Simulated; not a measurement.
**V_Ge in ThGeO4 (I4_1/amd), charge −3**

How does the lattice of ThGeO4 (I4_1/amd) respond to V_Ge at charge −3, and which states lie at the filling edge? The model is a cell of 48 host atoms with 1 Ge taken out.

Calculated with an electronic-structure code; plane-wave PAW DFT, PBEsol; relaxation and single points of a defect supercell at fixed charge in a uniform background.

## (1) Set-up

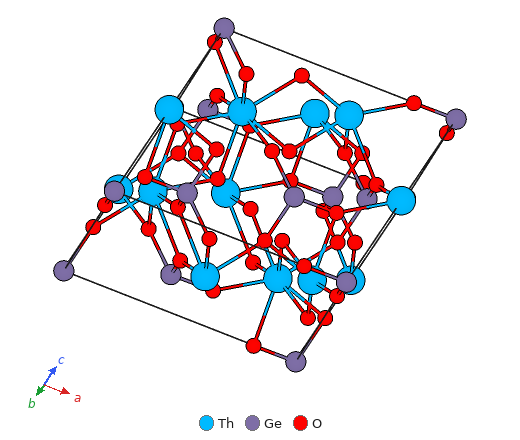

The starting structure, seen from a free direction (thorium blue, germanium purple, oxygen red). Some periodic images of atoms are drawn too.

The cell holds 47 atoms: 8 Th, 7 Ge and 32 O. Its edges and angles: a = 9.748 Å, b = 9.748 Å, c = 10.235 Å, α = 58.3°, β = 58.3°, γ = 63.3°. It derives from ThGeO4 (space group I4_1/amd). Nearest the centre at fractional (0.500, 0.500, 0.500): O29 at 1.76 Å, O33 at 1.76 Å, O46 at 1.76 Å, O18 at 1.76 Å, Th2 at 3.27 Å, Th4 at 3.27 Å, O20 at 3.62 Å, O25 at 3.62 Å. The cell carries charge −3.

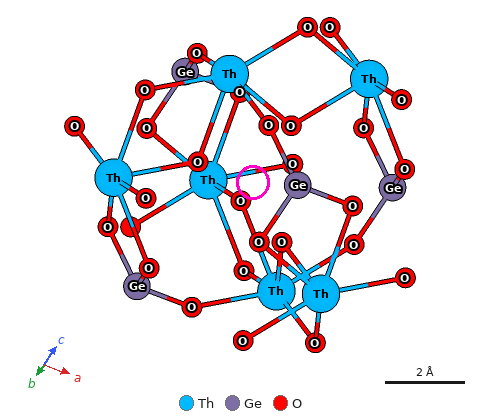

The atoms within 5 Å of the centre. A ring marks the centre wherever it is empty.

Known beforehand: the electronic dielectric constant, (3.93, 3.93, 4.27), and the static one, (14.55, 14.55, 13.71), from a response run on this crystal (DFPT, PBEsol) at that run's own cell.

The cell's shortest repeat is 9.7 Å.

The run is spin-polarised, with the moment locked to 1 μB.

## (2) Geometry, PBEsol

Random displacements of about 0.05 Å break the site symmetry at the start, so that the relaxation can reach a distorted minimum if there is one. Forces are taken at the zone centre alone. The cell holds 3 electrons more than the neutral one, with a uniform background that keeps it neutral on the whole. The electron count is odd, so at least one spin is unpaired; this run locks the moment at 1 μB.

Input file qm3_M1.relax/input.yaml:

```yaml
crystal:
  lattice:
    - [0.0, 7.23753662, 6.53044721]
    - [7.23753662, 0.0, 6.53044721]
    - [7.23753662, 7.23753662, 0.0]
  atoms:
    - { symbol: Th, position: [0.0, 0.0, 0.5] }
    - { symbol: Th, position: [0.25, 0.25, 0.75] }
    - { symbol: Th, position: [0.5, 0.5, 0.0] }
    - { symbol: Th, position: [0.75, 0.75, 0.25] }
    - { symbol: Th, position: [0.125, 0.625, 0.375] }
    - { symbol: Th, position: [0.375, 0.875, 0.625] }
    - { symbol: Th, position: [0.625, 0.125, 0.875] }
    - { symbol: Th, position: [0.875, 0.375, 0.125] }
    - { symbol: Ge, position: [0.125, 0.625, 0.875] }
    - { symbol: Ge, position: [0.375, 0.875, 0.125] }
    - { symbol: Ge, position: [0.625, 0.125, 0.375] }
    - { symbol: Ge, position: [0.875, 0.375, 0.625] }
    - { symbol: Ge, position: [0.0, 0.0, 0.0] }
    - { symbol: Ge, position: [0.25, 0.25, 0.25] }
    - { symbol: Ge, position: [0.75, 0.75, 0.75] }
    - { symbol: O, position: [0.00179468, 0.81917169, 0.18082831] }
    - { symbol: O, position: [0.25179468, 0.06917169, 0.43082831] }
    - { symbol: O, position: [0.50179468, 0.31917169, 0.68082831] }
    - { symbol: O, position: [0.75179468, 0.56917169, 0.93082831] }
    - { symbol: O, position: [0.12679468, 0.44417169, 0.87320532] }
    - { symbol: O, position: [0.37679468, 0.69417169, 0.12320532] }
    - { symbol: O, position: [0.62679468, 0.94417169, 0.37320532] }
    - { symbol: O, position: [0.87679468, 0.19417169, 0.62320532] }
    - { symbol: O, position: [0.19417169, 0.87679468, 0.30582831] }
    - { symbol: O, position: [0.44417169, 0.12679468, 0.55582831] }
    - { symbol: O, position: [0.69417169, 0.37679468, 0.80582831] }
    - { symbol: O, position: [0.94417169, 0.62679468, 0.05582831] }
    - { symbol: O, position: [0.06917169, 0.25179468, 0.24820532] }
    - { symbol: O, position: [0.31917169, 0.50179468, 0.49820532] }
    - { symbol: O, position: [0.56917169, 0.75179468, 0.74820532] }
    - { symbol: O, position: [0.81917169, 0.00179468, 0.99820532] }
    - { symbol: O, position: [0.24820532, 0.43082831, 0.25179468] }
    - { symbol: O, position: [0.49820532, 0.68082831, 0.50179468] }
    - { symbol: O, position: [0.74820532, 0.93082831, 0.75179468] }
    - { symbol: O, position: [0.99820532, 0.18082831, 0.00179468] }
    - { symbol: O, position: [0.12320532, 0.80582831, 0.69417169] }
    - { symbol: O, position: [0.37320532, 0.05582831, 0.94417169] }
    - { symbol: O, position: [0.62320532, 0.30582831, 0.19417169] }
    - { symbol: O, position: [0.87320532, 0.55582831, 0.44417169] }
    - { symbol: O, position: [0.05582831, 0.37320532, 0.62679468] }
    - { symbol: O, position: [0.30582831, 0.62320532, 0.87679468] }
    - { symbol: O, position: [0.55582831, 0.87320532, 0.12679468] }
    - { symbol: O, position: [0.80582831, 0.12320532, 0.37679468] }
    - { symbol: O, position: [0.18082831, 0.99820532, 0.81917169] }
    - { symbol: O, position: [0.43082831, 0.24820532, 0.06917169] }
    - { symbol: O, position: [0.68082831, 0.49820532, 0.31917169] }
    - { symbol: O, position: [0.93082831, 0.74820532, 0.56917169] }
  host:
    repeats: [1, 1, 1]
    atoms:
      - { symbol: Th, position: [0.0, 0.0, 0.5] }
      - { symbol: Th, position: [0.25, 0.25, 0.75] }
      # ... 46 more atoms of the perfect host
total_charge: -3
basis:
  ecutwfc: 420
  xc_grid: 2
hamiltonian:
  xc: pbesol
kpoints:
  mp_grid: { grid: [1, 1, 1] }
magnetization:
  spin_polarized: true
  initial_magnetization: 1
  spin_locking: { lock_magnetization: hard }
scf:
  occupations: { method: fixed }
  max_iter: 60
output:
  forces: true
  charged_corrections:
    epsilon: [3.93, 3.93, 4.27]
    static_epsilon: [14.55, 14.55, 13.71]
    defect_position: [0.5, 0.5, 0.5]
relax:
  f_tol: 0.02
  max_steps: 80
  random_displacement: { amplitude: 0.05, seed: 1965 }
checkpoint:
  write: "../qm3_M1.relax.run"
  compress: false
  write_wavefunctions: true
  write_every: 100000
```

Launch:

```
dft run input.yaml --threads 4 --pin off --max-ram 7536MiB --backend cpu --events-out ev --progress --plain --runs-dir out
```

Numbers of over 12 decimals in the logs are rounded to 6 here.

The log of the run:

```text
[... repeated set-up lines and file paths are left out, and long positions are rounded to six places ...]
Engine: dft, aarch64-unknown-linux-gnu
Pseudopotentials: kind: paw
Pseudopotential: Th, paw, valence charge 12, recommended cutoff 420 eV (normal), Th.paw
Pseudopotential: Ge, paw, valence charge 14, recommended cutoff 420 eV (normal), Ge.paw
Pseudopotential: O, paw, valence charge 6, recommended cutoff 420 eV (normal), O.paw
Functional definition: PBEsol
  exchange = pbesol_x
  correlation = pbesol_c
Crystal: 47 atoms, lattice volume = 684.155 Å³
Basis set: ecut = 420 eV, 13357 PW (Γ), exchange–correlation on 144×144×144 points (8 copies of the dense FFT grid, shifted against one another)
Bands: 242, of which v1, the nominal top of the filled ones, is band 195 counted from 1 (194 counted from 0)
Symmetry: 1 space group operations
k-points: 1
Non-local potential: Th, projectors of the file, l = 0: 3, l = 1: 2, l = 2: 2, l = 3: 3
Non-local potential: Ge, projectors of the file, l = 0: 2, l = 1: 2, l = 2: 3, l = 3: 1
Non-local potential: O, projectors of the file, l = 0: 2, l = 1: 2, l = 2: 1
PAW form: soft (Blöchl's): semilocal exchange-correlation on the pseudo side does not see the compensation charge
PAW frozen core: Th, regenerated for the run's functional, and the local potential with it (the file was generated under x = pbe(κ = 0.804, μ = 0.219515), c = pbe(β = 0.066725))
PAW frozen core: Ge, regenerated for the run's functional, and the local potential with it (the file was generated under x = pbe(κ = 0.804, μ = 0.219515), c = pbe(β = 0.066725))
PAW frozen core: O, regenerated for the run's functional, and the local potential with it (the file was generated under x = pbe(κ = 0.804, μ = 0.219515), c = pbe(β = 0.066725))
PAW one-centre angular grid: Th, 590 points (default); XC on 64 Gauss nodes
PAW one-centre angular grid: Ge, 590 points (default); XC on 64 Gauss nodes
PAW one-centre angular grid: O, 110 points (default); XC on 64 Gauss nodes
Initial density: superposition of atomic densities (chi_scale 0.1, normalization cell, long waves kept (reshape's long-wave potential 0.15 eV rms))
Starting moments: Σ|m| = 1 μB on 47 of 47 sites
Initial wavefunctions: pseudopotential atomic-orbital guess
Functional: x = pbesol(κ = 0.804, μ = 0.123457), c = pbesol(β = 0.046)
SCF iter   1: F=—  HF=-152197.313054 eV  |F-HF|=—  |Δ(HF+E_count)|=         —  Δρ=3.46e-2 (↑3.00e-2 ↓3.46e-2)  dr2=4.93e1  dr2_m=3.63e-1  M=1.000 μB ∫|m|=1.076 μB  β_m=0.30  ethr=3.10e-3  ⟨swp⟩=4.0  Hψ=1572  notcnv=0  defer=74
preconditioner: auto → Resta (q_TF=auto, 2.483 Å⁻¹)  ε∞=4.8  [insulator: Δε(μ)=0.098 eV  Ē_g=14.094 eV  n_scr=172 (ndim 8)  ℏωp=27.4 eV  f_vac=0.001  ε∞_Penn≈4.8]
spin=Collinear: Resta preconditioning applied to the charge; magnetization (m = ρ↑ − ρ↓) channel mixes plain (no charge-response kernel on spin).
SCF iter   2: F=—  HF=-152190.651408 eV  |F-HF|=—  |Δ(HF+E_count)|=    6.66e0  Δρ=2.55e-2 (↑2.12e-2 ↓2.55e-2)  dr2=2.18e1  dr2_m=3.75e-1  M=1.000 μB ∫|m|=1.104 μB  β_m=0.47  ethr=3.10e-3  ⟨swp⟩=3.0  Hψ=744  notcnv=0  defer=82
SCF iter   3: F=—  HF=-152188.341839 eV  |F-HF|=—  |Δ(HF+E_count)|=    2.31e0  Δρ=2.99e-2 (↑1.56e-2 ↓2.99e-2)  dr2=1.58e1  dr2_m=5.88e-1  M=1.000 μB ∫|m|=1.171 μB  β_m=0.43  ethr=3.10e-3  ⟨swp⟩=4.5  Hψ=637  notcnv=0  defer=88
SCF iter   4: F=—  HF=-152186.100572 eV  |F-HF|=—  |Δ(HF+E_count)|=    2.24e0  Δρ=1.68e-2 (↑6.37e-3 ↓1.68e-2)  dr2=2.82e0  dr2_m=3.96e-1  M=1.000 μB ∫|m|=1.197 μB  β_m=0.47  ethr=3.10e-3  ⟨swp⟩=4.0  Hψ=746  notcnv=0  defer=88
SCF iter   5: F=—  HF=-152186.096671 eV  |F-HF|=—  |Δ(HF+E_count)|=   3.90e-3  Δρ=1.42e-2 (↑5.23e-3 ↓1.42e-2)  dr2=2.52e0  dr2_m=2.01e-1  M=1.000 μB ∫|m|=1.156 μB  β_m=0.40  ethr=7.24e-4  ⟨swp⟩=2.5  Hψ=772  notcnv=0  defer=91
SCF iter   6: F=—  HF=-152185.945973 eV  |F-HF|=—  |Δ(HF+E_count)|=   1.51e-1  Δρ=1.32e-2 (↑2.52e-3 ↓1.32e-2)  dr2=1.64e0  dr2_m=2.64e-1  M=1.000 μB ∫|m|=1.194 μB  β_m=0.43  ethr=6.49e-4  ⟨swp⟩=2.0  Hψ=601  notcnv=0  defer=91
SCF iter   7: F=—  HF=-152185.911895 eV  |F-HF|=—  |Δ(HF+E_count)|=   3.41e-2  Δρ=9.77e-3 (↑1.89e-3 ↓9.77e-3)  dr2=1.03e0  dr2_m=1.28e-1  M=1.000 μB ∫|m|=1.186 μB  β_m=0.45  ethr=4.21e-4  ⟨swp⟩=2.0  Hψ=544  notcnv=0  defer=91
SCF iter   8: F=—  HF=-152186.016449 eV  |F-HF|=—  |Δ(HF+E_count)|=   1.05e-1  Δρ=1.61e-2 (↑7.46e-4 ↓1.61e-2)  dr2=2.28e0  dr2_m=4.00e-1  M=1.000 μB ∫|m|=1.256 μB  β_m=0.36  ethr=2.66e-4  ⟨swp⟩=2.0  Hψ=601  notcnv=0  defer=91  recentre
SCF iter   9: F=—  HF=-152185.952228 eV  |F-HF|=—  |Δ(HF+E_count)|=   6.42e-2  Δρ=1.43e-2 (↑7.64e-4 ↓1.43e-2)  dr2=1.79e0  dr2_m=3.24e-1  M=1.000 μB ∫|m|=1.234 μB  β_m=0.68  ethr=2.66e-4  ⟨swp⟩=2.0  Hψ=463  notcnv=0  defer=90
SCF iter  10: F=—  HF=-152185.910946 eV  |F-HF|=—  |Δ(HF+E_count)|=   4.13e-2  Δρ=5.14e-3 (↑1.14e-3 ↓5.14e-3)  dr2=1.97e-1  dr2_m=4.04e-2  M=1.000 μB ∫|m|=1.163 μB  β_m=0.56  ethr=2.66e-4  ⟨swp⟩=2.0  Hψ=476  notcnv=0  defer=91
SCF iter  11: F=—  HF=-152185.927608 eV  |F-HF|=—  |Δ(HF+E_count)|=   1.67e-2  Δρ=1.04e-2 (↑6.90e-4 ↓1.04e-2)  dr2=9.65e-1  dr2_m=1.74e-1  M=1.000 μB ∫|m|=1.211 μB  β_m=0.48  ethr=5.08e-5  ⟨swp⟩=2.0  Hψ=429  notcnv=0  defer=91  recentre
SCF iter  12: F=—  HF=-152185.914023 eV  |F-HF|=—  |Δ(HF+E_count)|=   1.36e-2  Δρ=8.53e-3 (↑3.44e-4 ↓8.53e-3)  dr2=6.43e-1  dr2_m=1.15e-1  M=1.000 μB ∫|m|=1.193 μB  β_m=0.38  ethr=5.08e-5  ⟨swp⟩=1.5  Hψ=462  notcnv=0  defer=90
SCF iter  13: F=—  HF=-152185.921772 eV  |F-HF|=—  |Δ(HF+E_count)|=   7.75e-3  Δρ=1.03e-2 (↑3.07e-4 ↓1.03e-2)  dr2=9.41e-1  dr2_m=1.67e-1  M=1.000 μB ∫|m|=1.200 μB  β_m=0.69  ethr=5.08e-5  ⟨swp⟩=2.0  Hψ=514  notcnv=0  defer=91
SCF iter  14: F=—  HF=-152185.914530 eV  |F-HF|=—  |Δ(HF+E_count)|=   7.24e-3  Δρ=7.12e-3 (↑3.26e-4 ↓7.12e-3)  dr2=4.60e-1  dr2_m=7.70e-2  M=1.000 μB ∫|m|=1.179 μB  β_m=0.68  ethr=5.08e-5  ⟨swp⟩=2.0  Hψ=404  notcnv=0  defer=91
SCF iter  15: F=—  HF=-152185.914482 eV  |F-HF|=—  |Δ(HF+E_count)|=   4.83e-5  Δρ=6.92e-3 (↑1.06e-4 ↓6.92e-3)  dr2=4.21e-1  dr2_m=7.50e-2  M=1.000 μB ∫|m|=1.181 μB  β_m=0.44  ethr=5.08e-5  ⟨swp⟩=2.0  Hψ=405  notcnv=0  defer=87
SCF iter  16: F=—  HF=-152185.910862 eV  |F-HF|=—  |Δ(HF+E_count)|=   3.62e-3  Δρ=3.50e-3 (↑1.22e-4 ↓3.50e-3)  dr2=9.80e-2  dr2_m=1.95e-2  M=1.000 μB ∫|m|=1.167 μB  β_m=0.72  ethr=5.08e-5  ⟨swp⟩=1.0  Hψ=402  notcnv=0  defer=87
SCF iter  17: F=-152185.900865 eV  HF=-152185.911212 eV  |F-HF|=1.03e-2  |Δ(HF+E_count)|=   3.50e-4  Δρ=1.89e-3 (↑1.21e-4 ↓1.89e-3)  dr2=1.68e-2  dr2_m=5.81e-3  M=1.000 μB ∫|m|=1.165 μB  β_m=0.38  ethr=2.52e-5  ⟨swp⟩=1.0  Hψ=461  notcnv=0  defer=87
[...]
SCF iter   2: F=—  HF=-152189.803047 eV  |F-HF|=—  |Δ(HF+E_count)|=   3.96e-3  Δρ=5.61e-3 (↑2.02e-4 ↓5.61e-3)  dr2=3.15e-1  dr2_m=4.75e-2  M=1.000 μB ∫|m|=1.137 μB  β_m=0.30  ethr=1.04e-6  ⟨swp⟩=2.0  Hψ=644  notcnv=0  defer=82
SCF iter   3: F=—  HF=-152189.799138 eV  |F-HF|=—  |Δ(HF+E_count)|=   3.91e-3  Δρ=4.84e-4 (↑1.34e-4 ↓4.84e-4)  dr2=2.22e-3  dr2_m=3.52e-4  M=1.000 μB ∫|m|=1.126 μB  β_m=0.33  ethr=1.04e-6  ⟨swp⟩=2.0  Hψ=602  notcnv=0  defer=82
SCF iter   4: F=—  HF=-152189.799123 eV  |F-HF|=—  |Δ(HF+E_count)|=   1.48e-5  Δρ=7.38e-5 (↑2.69e-5 ↓7.38e-5)  dr2=5.81e-5  dr2_m=7.93e-6  M=1.000 μB ∫|m|=1.126 μB  β_m=0.35  ethr=5.71e-7  ⟨swp⟩=1.0  Hψ=402  notcnv=0  defer=82
SCF iter   5: F=—  HF=-152189.800163 eV  |F-HF|=—  |Δ(HF+E_count)|=   1.04e-3  Δρ=2.56e-5 (↑1.38e-5 ↓2.56e-5)  dr2=7.78e-6  dr2_m=7.09e-7  M=1.000 μB ∫|m|=1.126 μB  β_m=0.38  ethr=1.49e-8  ⟨swp⟩=2.0  Hψ=600  notcnv=0  defer=82
SCF iter   6: F=—  HF=-152189.800163 eV  |F-HF|=—  |Δ(HF+E_count)|=   6.80e-8  Δρ=9.01e-6 (↑6.49e-6 ↓9.01e-6)  dr2=1.38e-6  dr2_m=6.31e-8  M=1.000 μB ∫|m|=1.126 μB  β_m=0.40  ethr=2.00e-9  ⟨swp⟩=2.0  Hψ=601  notcnv=0  defer=82
SCF iter   7: F=—  HF=-152189.800164 eV  |F-HF|=—  |Δ(HF+E_count)|=   3.19e-7  Δρ=3.06e-6 (↑2.82e-6 ↓3.06e-6)  dr2=1.81e-7  dr2_m=9.55e-9  M=1.000 μB ∫|m|=1.126 μB  β_m=0.53  ethr=3.54e-10  ⟨swp⟩=2.0  Hψ=643  notcnv=0  defer=82
SCF iter   8: F=—  HF=-152189.800164 eV  |F-HF|=—  |Δ(HF+E_count)|=   1.79e-7  Δρ=3.58e-6 (↑1.42e-6 ↓3.58e-6)  dr2=1.28e-7  dr2_m=1.86e-8  M=1.000 μB ∫|m|=1.126 μB  β_m=0.57  ethr=2.57e-11  ⟨swp⟩=3.0  Hψ=1266  notcnv=0
iter 9 did not close the SCF: its close was put off for a magnetic moment that had not settled (scf_convergence_deferred on its scf_iter line)
SCF iter   9: F=-152189.800164 eV  HF=-152189.800164 eV  |F-HF|=2.31e-8  |Δ(HF+E_count)|=   1.77e-8  Δρ=1.57e-6 (↑6.71e-7 ↓1.57e-6)  dr2=3.30e-8  dr2_m=2.33e-9  M=1.000 μB ∫|m|=1.126 μB  β_m=0.45  ethr=2.57e-11  ⟨swp⟩=3.5  Hψ=1075  notcnv=0
iter 10 did not close the SCF: its close was put off for a magnetic moment that had not settled (scf_convergence_deferred on its scf_iter line)
SCF iter  10: F=-152189.800164 eV  HF=-152189.800164 eV  |F-HF|=2.21e-9  |Δ(HF+E_count)|=  9.90e-10  Δρ=7.10e-7 (↑2.92e-7 ↓7.10e-7)  dr2=5.80e-9  dr2_m=6.97e-10  M=1.000 μB ∫|m|=1.126 μB  β_m=0.50  ethr=8.49e-12  ⟨swp⟩=1.0  Hψ=1089  notcnv=0
SCF iter  11: F=-152189.800164 eV  HF=-152189.800164 eV  |F-HF|=1.16e-10  |Δ(HF+E_count)|=   1.22e-9  Δρ=2.83e-7 (↑1.65e-7 ↓2.83e-7)  dr2=1.06e-9  dr2_m=1.13e-10  M=1.000 μB ∫|m|=1.126 μB  ethr=1.49e-12  ⟨swp⟩=1.0  Hψ=1031  notcnv=0
SCF 8 converged in 11 iterations: F = -152189.800164 eV  dr2 = 1.06e-9
relax step   8: F+E_penalty+E_count = -152189.80016371 eV  Δ(F+E_penalty+E_count) = -2.111e-4 eV  max|allowed force component| = 7.959e-3 eV/Å  Δτ_max = 0.0092 Å  (11 SCF iters, accepted)
NSCF: frozen V_eff on 1 k-points
the band table was solved once a step of the walk had ended and its energy, with any forces and stress, was formed, with the checks that follow a solve (2303 applications of the Hamiltonian). They found nothing against the state; [...]
SCF converged after 11 iterations
Stability checked in part: among states of this total moment the steps that led to this state did not find it unstable. No probe was made; neither looks for a lower state of another moment (fixed_total_moment; see scf.lower_state_search)
Magnetization: 1.0000 μB (195.0000 up, 194.0000 down)
Absolute magnetization: 1.1310 μB (∫|ρ↑−ρ↓|, with the PAW one-centre terms)
Spin contamination: 0.0019 ħ² per cell (⟨S²⟩ above its minimum at these occupations)
Per-site moments (μB) at R_I (Å): [(0.000164697, 0.955764), (4.341704372226962e-6, 0.929103), (6.391691702588997e-5, 0.955229), [... 44 left out ...]
Free energy (F): -152189.800164 eV
Harris-Foulkes:  -152189.800164 eV  (|F-HF|=1.16e-10)
Internal energy: -152189.800164 eV  (E = F + TS)
E sigma→0 (E₀):  -152189.800164 eV
Fermi energy:    7.953038 (↑ 7.704129, ↓ 7.953038) eV
--- Per-component energies (eV) ---
  E_band       = -1552.791896
  E_kinetic    = 8262.027370
  E_local      = -35259.430015  (includes V_loc(G=0)·N_el)
  E_nonlocal   = 5824.822068
  E_hartree    = 14160.435393
  E_xc         = -5980.647426
  E_vxc        = -4914.072062  (∫ρ·V_xc dr)
  E_paw        = -113764.785821  (= ΣΔE_a)
  E_vpaw       = -3787.089211  (= ΣTr[D̂ρ^β])
  E_aug_tail   = 0.079312  (compensation charges beyond the density's cutoff)
  E_ewald      = -25440.954439
  E_core_change = 8.653395  (= ΣΔE_core)
  E_smearing   = -0.000000  (= −TS)
  E_closure    = 0.000000  (closes the sum)
  E_deformation_potential = -50.335305  (in the stress; not in F)
  Σ components = -152189.800164   (vs F -152189.800164, Δ=0.00e0)
--- Forces (eV/Å), atoms counted from 1 ---
  atom   1  Th    -0.00136001    -0.00213818     0.00210106
  atom   2  Th    -0.00021749     0.00795911     0.00499863
  [... 1 atom left out ...]
  atom   4  Th     0.00119262     0.00209766     0.00346553
  [... 13 atoms left out ...]
  atom  18  O     -0.00043455     0.00099915     0.00080163
  [... 1 atom left out ...]
  atom  20  O      0.00273701    -0.00172961     0.00306308
  [... 4 atoms left out ...]
  atom  25  O     -0.00295878    -0.00042927     0.00011961
  [... 3 atoms left out ...]
  atom  29  O      0.00122657    -0.00062524     0.00211492
  [... 3 atoms left out ...]
  atom  33  O     -0.00296199    -0.00386145    -0.00263970
  [... 5 atoms left out ...]
  atom  39  O      0.00098253     0.00036608    -0.00242049
  [... 2 atoms left out ...]
  atom  42  O     -0.00219089     0.00133441    -0.00135511
  [... 3 atoms left out ...]
  atom  46  O      0.00376140     0.00141087    -0.00366334
  [... 1 atom left out ...]
  max |Σ_I F_I| component: 2.15e-5 eV/Å
--- Charged-cell corrections in eV (Makov–Payne, q = -3.000 e, ε = [14.550, 14.550, 13.710]) ---
  F (periodic)     = -152189.800164  (uncorrected; the corrections below are reported, never added to it)
  E_corr1          = +1.488938  (monopole, q²α_M/2ε̄L, of the cell on which ε is isotropic)
  F Makov-Payne    = -152188.311226  (F + E_corr1; no measured alignment; for a localised charge, not one spread in a band: unchecked)
  no potential alignment in this run, which stands beside a crystal: run the host's input off dft write-host-input, and read the two finished runs by dft place-levels (neither reads a slab, a wire or a sheet, whose cell leaves a vacuum)
--- Band table (eV) ---
  k-point 0 ↑: bands = ["-29.3948", "-29.3838", "-28.8446", "-28.8405", [... 234 left out ...] "13.6107", "13.6411", "13.6469", "13.6539"]
  k-point 0 ↓: bands = ["-29.3947", "-29.3837", "-28.8278", "-28.8232", [... 234 left out ...] "13.6158", "13.6524", "13.6549", "13.6599"]
--- Relaxed structure (8 steps of the walk, 7 accepted, 0 SCFs on fresh bases) ---
  F+E_penalty+E_count = -152189.80016371 eV   max|allowed force component| = 7.959e-3 eV/Å
  atoms:
    - { symbol: Th, position: [0.000403, -0.000562, 0.500047] }
    - { symbol: Th, position: [0.262439, 0.261470, 0.737983] }
    [... 1 atom left out ...]
    - { symbol: Th, position: [0.738280, 0.737268, 0.262188] }
    [... 13 atoms left out ...]
    - { symbol: O, position: [0.492034, 0.295497, 0.709142] }
    [... 1 atom left out ...]
    - { symbol: O, position: [0.126527, 0.448206, 0.871923] }
    [... 4 atoms left out ...]
    - { symbol: O, position: [0.449293, 0.125553, 0.553252] }
    [... 3 atoms left out ...]
    - { symbol: O, position: [0.296464, 0.491059, 0.503342] }
    [... 3 atoms left out ...]
    - { symbol: O, position: [0.509123, 0.703139, 0.497078] }
    [... 5 atoms left out ...]
    - { symbol: O, position: [0.874596, 0.550368, 0.446638] }
    [... 2 atoms left out ...]
    - { symbol: O, position: [0.551290, 0.873650, 0.128423] }
    [... 3 atoms left out ...]
    - { symbol: O, position: [0.704283, 0.508007, 0.290724] }
    [... 1 atom left out ...]
```

Wall time 2.2 min (4 threads of Arm Neoverse V1, shared host); peak memory 1.4 GiB.

(Continued in part 2 of 2.)

[Logs are printed without paths, hosts, clocks, repeated set-up lines and the standing remarks that a program may print on its own settings, such as how far it seeks lower states.]

[Hosts, paths, dates, database ids (printed as entryN), source tags and the programs' standing remarks are cut or masked in the printed files.]

[A defect's name tells the site on which it was built; relaxed atoms can leave that site.]

[For some hosts the program warned that the k-mesh of the response run may be too coarse for force constants and the static dielectric constant; such warnings are not shown here.]
